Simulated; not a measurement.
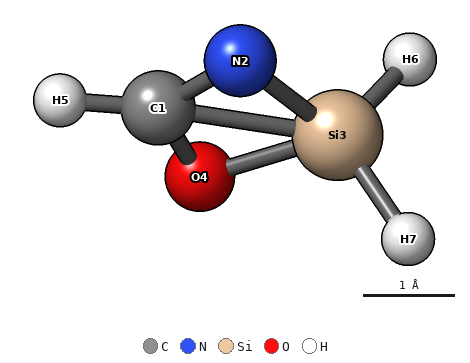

The input geometry (ball-and-stick view, seen at a tilt; atoms are numbered from 1 in the order of the input). Bond lengths as drawn: C–H 1.09 Å, C–N 1.28 Å, C–O 1.37 Å, C–Si 2.04 Å, H–Si 1.48 Å, N–Si 1.76 Å and O–Si 1.72 Å.

# Molecular dynamics of CH₃NOSi (part 1 of 2)

CH₃NOSi, computed with RKS r2SCAN/6-31G*.

The geometry comes from this level: PBE0-D4/def2-TZVP. Figures and captions count atoms from 1; the log counts them from 0 in places.

**What the program printed**
```
Functional definition: r2SCAN
  name "r2SCAN"
  cite "Furness, Kaplan, Ning, Perdew & Sun, J. Phys. Chem. Lett. 11, 8208 (2020) doi:10.1021/acs.jpclett.0c02405"
  cite "Furness, Kaplan, Ning, Perdew & Sun, J. Phys. Chem. Lett. 11, 9248 (2020) doi:10.1021/acs.jpclett.0c03077"
  parent r2scan
  parameter k0 = 0.174
  parameter k1 = 0.065
  parameter a1 = 4.9479
  exchange = r2scan_x(k0 = k0, k1 = k1, a1 = a1)
  correlation = r2scan_c
812 factors; their error is unknown
mean field evaluation 1: about -12490.4847 eV, gradient 5.6e1 eV
mean field evaluation 2: about -12478.6140 eV, gradient 8.8e1 eV
mean field evaluation 4: about -12496.4594 eV, gradient 8.3e0 eV
mean field evaluation 8: about -12496.5217 eV, gradient 2.6e-1 eV
mean field -12496.52178419 eV, -459.2387051222 hartree, gradient 3.9e-5 eV, S^2 0.000000; 0 other end points of the search recorded, 0 dependent functions left out
the calculation of the forces begins
reference -12496.52179205 eV, -459.2387054112 hartree; 19, 19 occupied and 51, 51 virtual orbitals, 812 factors
md step     0: t =     0.00 fs  T =   600.0 K  F+E_penalty+E_count = -12496.52178419 eV  E_kin = 0.542892 eV  (25 SCF iters)
these checks for a lower state are left out or cut short: starts, cluster_reference, orbital_swaps, neighbouring_geometries, increment
812 factors; their error is unknown
mean field evaluation 16: about -12496.5591 eV, gradient 2.0e0 eV
mean field -12496.50768529 eV, -459.2381869972 hartree, gradient 1.8e-5 eV, S^2 0.000000; 0 other end points of the search recorded, 0 dependent functions left out
the calculation of the forces begins
reference -12496.50769319 eV, -459.2381872877 hartree; 19, 19 occupied and 51, 51 virtual orbitals, 812 factors
md step     1: t =     1.00 fs  T =   581.7 K  F+E_penalty+E_count = -12496.50768529 eV  E_kin = 0.526356 eV  (30 SCF iters)
[... from here on the SCF iterations and repeated set-up lines of each step are left out, up to the last step ...]
md step     2: t =     2.00 fs  T =   574.1 K  F+E_penalty+E_count = -12496.43833385 eV  E_kin = 0.519449 eV  (31 SCF iters)
md step     3: t =     3.00 fs  T =   470.0 K  F+E_penalty+E_count = -12496.35201244 eV  E_kin = 0.425236 eV  (32 SCF iters)
md step     4: t =     4.00 fs  T =   407.6 K  F+E_penalty+E_count = -12496.28367697 eV  E_kin = 0.368837 eV  (30 SCF iters)
md step     5: t =     5.00 fs  T =   368.6 K  F+E_penalty+E_count = -12496.23146727 eV  E_kin = 0.333518 eV  (31 SCF iters)
md step     6: t =     6.00 fs  T =   298.9 K  F+E_penalty+E_count = -12496.17775976 eV  E_kin = 0.270445 eV  (32 SCF iters)
md step     7: t =     7.00 fs  T =   248.3 K  F+E_penalty+E_count = -12496.12381407 eV  E_kin = 0.224658 eV  (31 SCF iters)
md step     8: t =     8.00 fs  T =   212.1 K  F+E_penalty+E_count = -12496.08685515 eV  E_kin = 0.191921 eV  (32 SCF iters)
md step     9: t =     9.00 fs  T =   221.6 K  F+E_penalty+E_count = -12496.08759257 eV  E_kin = 0.200505 eV  (31 SCF iters)
md step    10: t =    10.00 fs  T =   258.2 K  F+E_penalty+E_count = -12496.12204632 eV  E_kin = 0.233581 eV  (32 SCF iters)
md step    11: t =    11.00 fs  T =   362.2 K  F+E_penalty+E_count = -12496.15426964 eV  E_kin = 0.327768 eV  (32 SCF iters)
md step    12: t =    12.00 fs  T =   359.2 K  F+E_penalty+E_count = -12496.16764041 eV  E_kin = 0.325022 eV  (31 SCF iters)
md step    13: t =    13.00 fs  T =   415.7 K  F+E_penalty+E_count = -12496.18129702 eV  E_kin = 0.376164 eV  (30 SCF iters)
md step    14: t =    14.00 fs  T =   481.8 K  F+E_penalty+E_count = -12496.20496018 eV  E_kin = 0.435909 eV  (30 SCF iters)
md step    15: t =    15.00 fs  T =   482.2 K  F+E_penalty+E_count = -12496.22374794 eV  E_kin = 0.436263 eV  (30 SCF iters)
md step    16: t =    16.00 fs  T =   473.0 K  F+E_penalty+E_count = -12496.22761544 eV  E_kin = 0.428019 eV  (28 SCF iters)
md step    17: t =    17.00 fs  T =   466.2 K  F+E_penalty+E_count = -12496.20324339 eV  E_kin = 0.421818 eV  (32 SCF iters)
md step    18: t =    18.00 fs  T =   441.0 K  F+E_penalty+E_count = -12496.17389087 eV  E_kin = 0.399007 eV  (31 SCF iters)
md step    19: t =    19.00 fs  T =   453.7 K  F+E_penalty+E_count = -12496.18068591 eV  E_kin = 0.410507 eV  (30 SCF iters)
md step    20: t =    20.00 fs  T =   502.6 K  F+E_penalty+E_count = -12496.22133300 eV  E_kin = 0.454736 eV  (30 SCF iters)
md step    21: t =    21.00 fs  T =   645.2 K  F+E_penalty+E_count = -12496.27392725 eV  E_kin = 0.583794 eV  (31 SCF iters)
md step    22: t =    22.00 fs  T =   695.0 K  F+E_penalty+E_count = -12496.30634099 eV  E_kin = 0.628854 eV  (31 SCF iters)
md step    23: t =    23.00 fs  T =   716.3 K  F+E_penalty+E_count = -12496.30700991 eV  E_kin = 0.648134 eV  (31 SCF iters)
md step    24: t =    24.00 fs  T =   704.7 K  F+E_penalty+E_count = -12496.26339776 eV  E_kin = 0.637622 eV  (30 SCF iters)
md step    25: t =    25.00 fs  T =   585.8 K  F+E_penalty+E_count = -12496.17451170 eV  E_kin = 0.530034 eV  (30 SCF iters)
md step    26: t =    26.00 fs  T =   559.3 K  F+E_penalty+E_count = -12496.07961221 eV  E_kin = 0.506069 eV  (30 SCF iters)
md step    27: t =    27.00 fs  T =   527.9 K  F+E_penalty+E_count = -12496.02110954 eV  E_kin = 0.477620 eV  (30 SCF iters)
md step    28: t =    28.00 fs  T =   511.9 K  F+E_penalty+E_count = -12496.00687815 eV  E_kin = 0.463165 eV  (31 SCF iters)
md step    29: t =    29.00 fs  T =   502.1 K  F+E_penalty+E_count = -12496.02618513 eV  E_kin = 0.454265 eV  (30 SCF iters)
md step    30: t =    30.00 fs  T =   591.4 K  F+E_penalty+E_count = -12496.07572567 eV  E_kin = 0.535136 eV  (30 SCF iters)
md step    31: t =    31.00 fs  T =   656.6 K  F+E_penalty+E_count = -12496.11034936 eV  E_kin = 0.594111 eV  (31 SCF iters)
md step    32: t =    32.00 fs  T =   656.3 K  F+E_penalty+E_count = -12496.08855350 eV  E_kin = 0.593793 eV  (30 SCF iters)
md step    33: t =    33.00 fs  T =   598.6 K  F+E_penalty+E_count = -12496.01198458 eV  E_kin = 0.541584 eV  (31 SCF iters)
md step    34: t =    34.00 fs  T =   451.7 K  F+E_penalty+E_count = -12495.91469180 eV  E_kin = 0.408714 eV  (31 SCF iters)
md step    35: t =    35.00 fs  T =   325.3 K  F+E_penalty+E_count = -12495.86075520 eV  E_kin = 0.294295 eV  (27 SCF iters)
md step    36: t =    36.00 fs  T =   343.7 K  F+E_penalty+E_count = -12495.87781138 eV  E_kin = 0.311031 eV  (32 SCF iters)
md step    37: t =    37.00 fs  T =   445.4 K  F+E_penalty+E_count = -12495.95679174 eV  E_kin = 0.403017 eV  (32 SCF iters)
md step    38: t =    38.00 fs  T =   572.0 K  F+E_penalty+E_count = -12496.06113236 eV  E_kin = 0.517535 eV  (30 SCF iters)
md step    39: t =    39.00 fs  T =   674.4 K  F+E_penalty+E_count = -12496.13494936 eV  E_kin = 0.610206 eV  (30 SCF iters)
md step    40: t =    40.00 fs  T =   644.6 K  F+E_penalty+E_count = -12496.15609950 eV  E_kin = 0.583234 eV  (30 SCF iters)
md step    41: t =    41.00 fs  T =   639.1 K  F+E_penalty+E_count = -12496.15375598 eV  E_kin = 0.578232 eV  (30 SCF iters)
md step    42: t =    42.00 fs  T =   706.5 K  F+E_penalty+E_count = -12496.18545482 eV  E_kin = 0.639237 eV  (30 SCF iters)
md step    43: t =    43.00 fs  T =   723.5 K  F+E_penalty+E_count = -12496.24797055 eV  E_kin = 0.654618 eV  (30 SCF iters)
md step    44: t =    44.00 fs  T =   734.1 K  F+E_penalty+E_count = -12496.27898133 eV  E_kin = 0.664248 eV  (30 SCF iters)
md step    45: t =    45.00 fs  T =   662.9 K  F+E_penalty+E_count = -12496.25251936 eV  E_kin = 0.599789 eV  (30 SCF iters)
md step    46: t =    46.00 fs  T =   553.9 K  F+E_penalty+E_count = -12496.19319863 eV  E_kin = 0.501171 eV  (30 SCF iters)
md step    47: t =    47.00 fs  T =   451.1 K  F+E_penalty+E_count = -12496.11861605 eV  E_kin = 0.408193 eV  (31 SCF iters)
md step    48: t =    48.00 fs  T =   396.8 K  F+E_penalty+E_count = -12496.04442615 eV  E_kin = 0.359021 eV  (32 SCF iters)
md step    49: t =    49.00 fs  T =   293.4 K  F+E_penalty+E_count = -12495.97486439 eV  E_kin = 0.265468 eV  (32 SCF iters)
these checks for a lower state are left out or cut short: starts, cluster_reference, orbital_swaps, neighbouring_geometries, increment
812 factors; their error is unknown
mean field -12495.93337496 eV, -459.2170814819 hartree, gradient 2.4e-5 eV, S^2 0.000000; 0 other end points of the search recorded, 0 dependent functions left out
the calculation of the forces begins
reference -12495.93338284 eV, -459.2170817714 hartree; 19, 19 occupied and 51, 51 virtual orbitals, 812 factors
812 factors; their error is unknown
mean field evaluation 416: about -12495.9996 eV, gradient 9.0e-1 eV
mean field -12495.93337496 eV, -459.2170814819 hartree, gradient 2.3e-5 eV, S^2 0.000000; 1 other end points of the search recorded, 0 dependent functions left out
the calculation of the forces begins
reference -12495.93338284 eV, -459.2170817714 hartree; 19, 19 occupied and 51, 51 virtual orbitals, 812 factors
md step    50: t =    50.00 fs  T =   239.2 K  F+E_penalty+E_count = -12495.93337496 eV  E_kin = 0.216453 eV  (49 SCF iters)
```

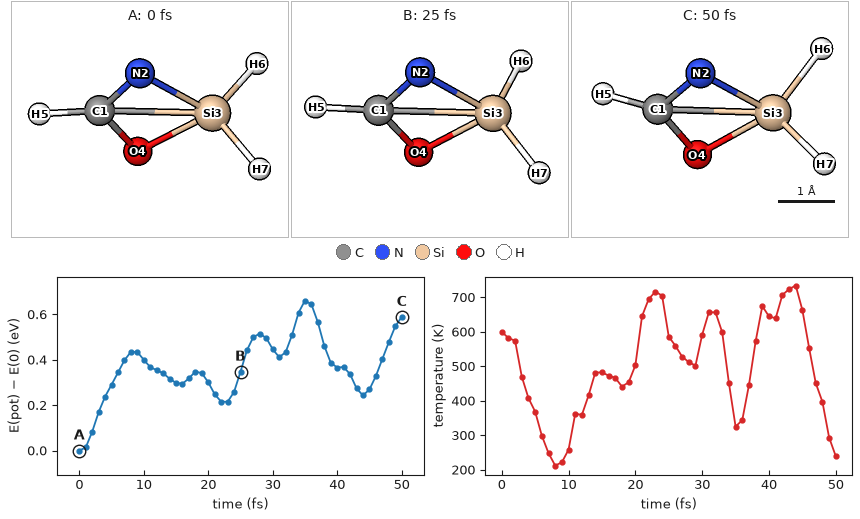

Frames of the molecular dynamics (ball-and-stick, seen at a tilt) above the curves, on which the letters mark them. The trajectory kept here has 51 frames over 50 fs. The temperature starts at 600 K, ranges from 212 to 734 K and averages 540 K over the second half. The potential energy ends 0.588 eV above its first value. After an unweighted best fit of the last frame on the first, the root-mean-square displacement is 0.16 Å.

```
Total energy: -12495.93338284 eV, -459.2170817714 hartree
Atom 0 at    -0.139940    -0.775111    -1.001937 Å, force     0.391551    -0.249708     4.839633 eV/Å
Atom 1 at     0.053388    -1.344387     0.206916 Å, force    -0.540829     2.060649    -2.763444 eV/Å
Atom 2 at     0.087894     0.390835     0.710991 Å, force     0.432251    -1.029211     1.621718 eV/Å
Atom 3 at    -0.027722     0.636673    -1.013798 Å, force    -0.420706    -0.547926     0.205367 eV/Å
Atom 4 at    -0.603546    -1.279614    -1.794938 Å, force    -0.170699    -0.482741    -1.898449 eV/Å
Atom 5 at    -1.112244     0.702994     1.728012 Å, force     1.111972     0.004463    -1.476996 eV/Å
Atom 6 at     1.420684     0.773349     1.377353 Å, force    -0.803539     0.244474    -0.527829 eV/Å
Dipole moment:    -0.110104     0.296933    -0.001647 e Å
```

**Trajectory as extended XYZ (Å, eV, eV/Å), 51 frames, from step=0 to step=50**
```
7
Properties=species:S:1:pos:R:3:forces:R:3 step=0 time_fs=0.0 energy=-12496.52178 temperature=600.0
C    -0.1130   -0.5777   -1.0133   -0.0604  -0.0805  -0.3899
N     0.1343   -1.2437    0.0510    0.1616  -0.7852   0.5073
Si    0.1136    0.3530    0.7922    0.0805   0.0605   0.4956
O    -0.2106    0.7826   -0.8421   -0.1696   0.7762  -0.5579
H    -0.2546   -0.9507   -2.0287   -0.0232  -0.0167  -0.1434
H    -1.0046    0.6720    1.7062   -0.0387   0.0187   0.0518
H     1.3961    0.8966    1.2891    0.0498   0.0271   0.0365
7
Properties=species:S:1:pos:R:3:forces:R:3 step=1 time_fs=1.0 energy=-12496.50769 temperature=581.7
C    -0.1159   -0.5787   -1.0187    0.0018  -0.7038  -0.5185
N     0.1328   -1.2474    0.0607   -0.0188  -0.2665  -0.3462
Si    0.1151    0.3570    0.7936   -0.2926  -0.1337   0.6400
O    -0.2093    0.7815   -0.8510   -0.1202   0.7736  -0.3241
H    -0.2619   -0.9462   -2.0698    0.1144   0.2067   0.8597
H    -0.9990    0.6526    1.7488    0.1315   0.0095  -0.2541
H     1.3816    0.8793    1.3359    0.1838   0.1142  -0.0569
7
Properties=species:S:1:pos:R:3:forces:R:3 step=2 time_fs=2.0 energy=-12496.43833 temperature=574.1
C    -0.1194   -0.5803   -1.0245    0.0962  -1.1593  -0.3484
N     0.1318   -1.2513    0.0710   -0.1918   0.2178  -1.1693
Si    0.1167    0.3604    0.7952   -0.5048  -0.3321   0.7637
O    -0.2077    0.7808   -0.8586   -0.0754   0.7440  -0.1264
H    -0.2710   -0.9412   -2.1040    0.2102   0.3192   1.5425
H    -0.9875    0.6309    1.7884    0.1953   0.0313  -0.4898
H     1.3679    0.8611    1.3860    0.2703   0.1791  -0.1722
7
Properties=species:S:1:pos:R:3:forces:R:3 step=3 time_fs=3.0 energy=-12496.35201 temperature=470.0
C    -0.1218   -0.5828   -1.0296    0.1895  -1.4392   0.0655
N     0.1315   -1.2549    0.0821   -0.3352   0.6148  -1.8898
Si    0.1180    0.3632    0.7968   -0.4920  -0.4828   0.8993
O    -0.2056    0.7795   -0.8658   -0.0319   0.7174   0.0501
H    -0.2802   -0.9349   -2.1239    0.2676   0.3153   1.8599
H    -0.9705    0.6087    1.8226    0.1643   0.0771  -0.6466
H     1.3599    0.8437    1.4372    0.2376   0.1975  -0.3384
7
Properties=species:S:1:pos:R:3:forces:R:3 step=4 time_fs=4.0 energy=-12496.28368 temperature=407.6
C    -0.1229   -0.5865   -1.0345    0.2770  -1.5053   0.7407
N     0.1315   -1.2577    0.0917   -0.4344   0.9056  -2.4260
Si    0.1185    0.3664    0.7982   -0.3443  -0.6237   1.0274
O    -0.2034    0.7773   -0.8722    0.0064   0.7169   0.1997
H    -0.2891   -0.9264   -2.1239    0.2769   0.1823   1.7369
H    -0.9515    0.5880    1.8512    0.0786   0.1313  -0.7468
H     1.3549    0.8274    1.4870    0.1398   0.1930  -0.5321
7
Properties=species:S:1:pos:R:3:forces:R:3 step=5 time_fs=5.0 energy=-12496.23147 temperature=368.6
C    -0.1235   -0.5924   -1.0391    0.3663  -1.3312   1.6583
N     0.1308   -1.2602    0.0989   -0.4917   1.1113  -2.7795
Si    0.1181    0.3702    0.7999   -0.0993  -0.7462   1.1025
O    -0.2014    0.7753   -0.8783    0.0487   0.6650   0.3311
H    -0.2984   -0.9196   -2.1074    0.2329  -0.0448   1.2242
H    -0.9319    0.5722    1.8732   -0.0507   0.1810  -0.7887
H     1.3525    0.8143    1.5355   -0.0062   0.1650  -0.7479
7
Properties=species:S:1:pos:R:3:forces:R:3 step=6 time_fs=6.0 energy=-12496.17776 temperature=298.9
C    -0.1233   -0.6005   -1.0422    0.4429  -0.9569   2.6507
N     0.1294   -1.2619    0.1050   -0.5019   1.2175  -2.9750
Si    0.1176    0.3737    0.8022    0.1554  -0.8165   1.0885
O    -0.1994    0.7739   -0.8839    0.1001   0.5252   0.4473
H    -0.3085   -0.9177   -2.0840    0.1504  -0.3071   0.5094
H    -0.9142    0.5625    1.8870   -0.2081   0.2163  -0.7723
H     1.3489    0.8093    1.5797   -0.1390   0.1213  -0.9487
7
Properties=species:S:1:pos:R:3:forces:R:3 step=7 time_fs=7.0 energy=-12496.12381 temperature=248.3
C    -0.1218   -0.6108   -1.0438    0.4923  -0.4664   3.5096
N     0.1276   -1.2627    0.1095   -0.4722   1.2185  -3.0264
Si    0.1162    0.3771    0.8043    0.4081  -0.8506   0.9771
O    -0.1977    0.7729   -0.8889    0.1505   0.3222   0.5328
H    -0.3174   -0.9220   -2.0620    0.0537  -0.5432  -0.1932
H    -0.8994    0.5564    1.8922   -0.3919   0.2443  -0.6917
H     1.3445    0.8100    1.6145   -0.2405   0.0752  -1.1082
7
Properties=species:S:1:pos:R:3:forces:R:3 step=8 time_fs=8.0 energy=-12496.08685 temperature=212.1
C    -0.1201   -0.6222   -1.0431    0.5038   0.0539   4.0684
N     0.1253   -1.2628    0.1119   -0.4192   1.1397  -2.9130
Si    0.1146    0.3805    0.8062    0.6743  -0.8644   0.7169
O    -0.1960    0.7719   -0.8942    0.1938   0.1041   0.6259
H    -0.3266   -0.9297   -2.0430   -0.0350  -0.7358  -0.7702
H    -0.8850    0.5569    1.8889   -0.6198   0.2678  -0.5267
H     1.3416    0.8144    1.6343   -0.2979   0.0347  -1.2013
7
Properties=species:S:1:pos:R:3:forces:R:3 step=9 time_fs=9.0 energy=-12496.08759 temperature=221.6
C    -0.1177   -0.6332   -1.0395    0.3936   0.4731   4.0067
N     0.1235   -1.2622    0.1125   -0.3395   0.9846  -2.6270
Si    0.1138    0.3837    0.8085    0.8969  -0.8977   0.2512
O    -0.1935    0.7703   -0.8995    0.2343  -0.0791   0.7353
H    -0.3411   -0.9390   -2.0323   -0.0401  -0.8018  -0.9216
H    -0.8713    0.5636    1.8766   -0.9056   0.2929  -0.2637
H     1.3357    0.8207    1.6364   -0.2395   0.0280  -1.1808
7
Properties=species:S:1:pos:R:3:forces:R:3 step=10 time_fs=10.0 energy=-12496.12205 temperature=258.2
C    -0.1134   -0.6437   -1.0330    0.0663   0.6977   3.0703
N     0.1218   -1.2610    0.1113   -0.2069   0.7316  -2.1428
Si    0.1138    0.3864    0.8108    1.0948  -0.9649  -0.3442
O    -0.1913    0.7682   -0.9029    0.2800  -0.2231   0.8169
H    -0.3593   -0.9557   -2.0340    0.1137  -0.6316  -0.4116
H    -0.8607    0.5689    1.8561   -1.2435   0.3354   0.0894
H     1.3286    0.8240    1.6272   -0.1045   0.0550  -1.0780
7
Properties=species:S:1:pos:R:3:forces:R:3 step=11 time_fs=11.0 energy=-12496.15427 temperature=362.2
C    -0.1082   -0.6539   -1.0233   -0.4100   0.8439   1.5691
N     0.1201   -1.2595    0.1084   -0.0143   0.3730  -1.3985
Si    0.1150    0.3889    0.8127    1.1574  -1.0423  -0.9354
O    -0.1898    0.7652   -0.9053    0.3241  -0.3277   0.8775
H    -0.3788   -0.9809   -2.0411    0.3614  -0.3258   0.3863
H    -0.8552    0.5729    1.8359   -1.5271   0.3707   0.4071
H     1.3197    0.8295    1.6083    0.1084   0.1081  -0.9060
7
Properties=species:S:1:pos:R:3:forces:R:3 step=12 time_fs=12.0 energy=-12496.16764 temperature=359.2
C    -0.1033   -0.6641   -1.0121   -0.8973   1.0940   0.0003
N     0.1188   -1.2576    0.1046    0.2095  -0.0819  -0.4319
Si    0.1168    0.3917    0.8142    0.8955  -1.1180  -1.4204
O    -0.1885    0.7617   -0.9078    0.3607  -0.4146   0.9400
H    -0.3974   -1.0075   -2.0452    0.5904  -0.0521   1.0200
H    -0.8592    0.5813    1.8221   -1.5999   0.3656   0.5322
H     1.3083    0.8358    1.5781    0.4412   0.2068  -0.6402
7
Properties=species:S:1:pos:R:3:forces:R:3 step=13 time_fs=13.0 energy=-12496.18130 temperature=415.7
C    -0.0991   -0.6742   -1.0011   -1.3103   1.5266  -1.4002
N     0.1175   -1.2552    0.0998    0.4614  -0.6518   0.7350
Si    0.1183    0.3940    0.8152    0.3622  -1.1426  -1.6750
O    -0.1874    0.7578   -0.9091    0.3817  -0.4695   0.9725
H    -0.4102   -1.0313   -2.0395    0.7250   0.1117   1.2927
H    -0.8782    0.5928    1.8133   -1.3826   0.3129   0.4208
H     1.3029    0.8429    1.5395    0.7626   0.3128  -0.3458
7
Properties=species:S:1:pos:R:3:forces:R:3 step=14 time_fs=14.0 energy=-12496.20496 temperature=481.8
C    -0.0954   -0.6834   -0.9912   -1.6374   2.0696  -2.5381
N     0.1155   -1.2530    0.0950    0.7389  -1.2759   2.0149
Si    0.1199    0.3956    0.8151   -0.3054  -1.0769  -1.6475
O    -0.1857    0.7534   -0.9090    0.3891  -0.4947   0.9479
H    -0.4185   -1.0542   -2.0199    0.7572   0.1787   1.1973
H    -0.9128    0.6060    1.8068   -0.9043   0.2174   0.1207
H     1.3061    0.8567    1.4950    0.9619   0.3818  -0.0952
7
Properties=species:S:1:pos:R:3:forces:R:3 step=15 time_fs=15.0 energy=-12496.22375 temperature=482.2
C    -0.0928   -0.6910   -0.9823   -1.8285   2.6049  -3.2391
N     0.1134   -1.2519    0.0925    0.9812  -1.7962   3.1696
Si    0.1214    0.3968    0.8138   -0.8911  -0.9244  -1.4092
O    -0.1831    0.7497   -0.9086    0.3865  -0.5315   0.8935
H    -0.4240   -1.0762   -1.9870    0.6859   0.1543   0.7706
H    -0.9572    0.6229    1.8009   -0.3065   0.1028  -0.2434
H     1.3186    0.8719    1.4521    0.9726   0.3901   0.0581
7
Properties=species:S:1:pos:R:3:forces:R:3 step=16 time_fs=16.0 energy=-12496.22761 temperature=473.0
C    -0.0929   -0.6966   -0.9756   -1.7740   3.0915  -3.2670
N     0.1118   -1.2519    0.0923    1.1326  -2.1237   3.9953
Si    0.1222    0.3979    0.8121   -1.2626  -0.7241  -1.0775
O    -0.1794    0.7465   -0.9077    0.3571  -0.5660   0.8049
H    -0.4222   -1.0950   -1.9465    0.4709  -0.0040   0.0008
H    -1.0066    0.6427    1.7939    0.2881  -0.0088  -0.5700
H     1.3402    0.8841    1.4136    0.7880   0.3351   0.1136
7
Properties=species:S:1:pos:R:3:forces:R:3 step=17 time_fs=17.0 energy=-12496.20324 temperature=466.2
C    -0.0955   -0.7008   -0.9716   -1.4951   3.4793  -2.6477
N     0.1102   -1.2537    0.0940    1.1843  -2.2098   4.3972
Si    0.1221    0.3990    0.8101   -1.4093  -0.5209  -0.7491
O    -0.1754    0.7425   -0.9068    0.3028  -0.6004   0.6752
H    -0.4132   -1.1127   -1.9075    0.1542  -0.2722  -0.9708
H    -1.0567    0.6630    1.7834    0.8007  -0.1044  -0.8062
H     1.3666    0.8987    1.3788    0.4625   0.2283   0.1014
```

Cost: the run behind this (7 atoms in its input) took 91 s of wall time on 2 threads of Arm Neoverse V2. The command was `dft run in.yaml --threads 2 --pin off --events-out ev --progress --plain --max-ram 4352MiB`. The host was shared with other jobs. The program was a development build.
